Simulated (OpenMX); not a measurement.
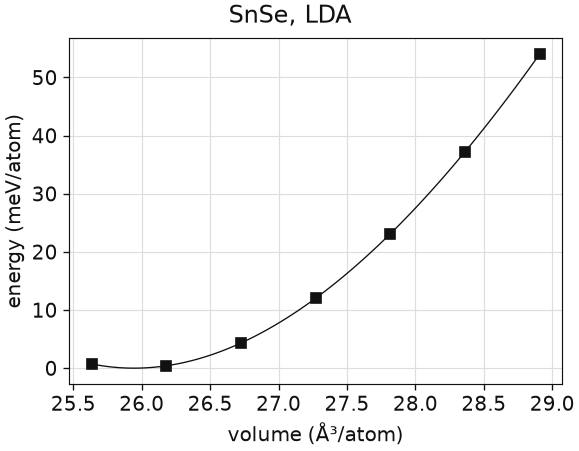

The plot gives the computed energy against volume for SnSe, space group Fm-3m (No. 225).

Cell as given: a = 4.257 Å, b = 4.257 Å, c = 4.257 Å, α = 60.00°, β = 60.00°, γ = 60.00°; 2 atoms.

Calculation (OpenMX 3.8.5): DFT in numerical atomic orbitals with pseudopotentials, no spin polarisation; energies at scaled volumes of the given cell, shape and fractions fixed, counted from the fit's minimum, third-order Birch-Murnaghan fit. Level: LDA.

| setting | value |
| --- | --- |
| k mesh | 9×9×9 |
| occupations | Fermi–Dirac |
| smearing width | 0.05 eV |
| potentials | OpenMX 2013 LDA set |
| program settings | basis standard, basis files Sn Sn7.0-s3p2d2, basis files Se Se7.0-s3p2d2, grid cutoff 6802.85 eV, grid points 48-48-48 |

Give the fitted equation-of-state parameters.

Answer. A third-order Birch–Murnaghan fit gives V0 = 25.94 Å³/atom, B0 = 62 GPa and B′ = 4.4.

Limits of the calculation: few d functions beyond semicore.

The computed values:

```csv
volume (Å³/atom),energy (meV/atom)
25.63,0.71
26.18,0.44
26.73,4.30
27.27,12.02
27.82,23.15
28.36,37.20
28.91,54.02
```

Time and hardware: 7 of the runs behind this (LDA single point; inputs of 2 atoms) needed 50 to 63 s of wall time each (median 59 s), on one thread of Arm Neoverse V2. Launch command: `openmx SnSe.dat -nt 1 > SnSe.std`. The hosts were shared with other jobs, which can slow a run.
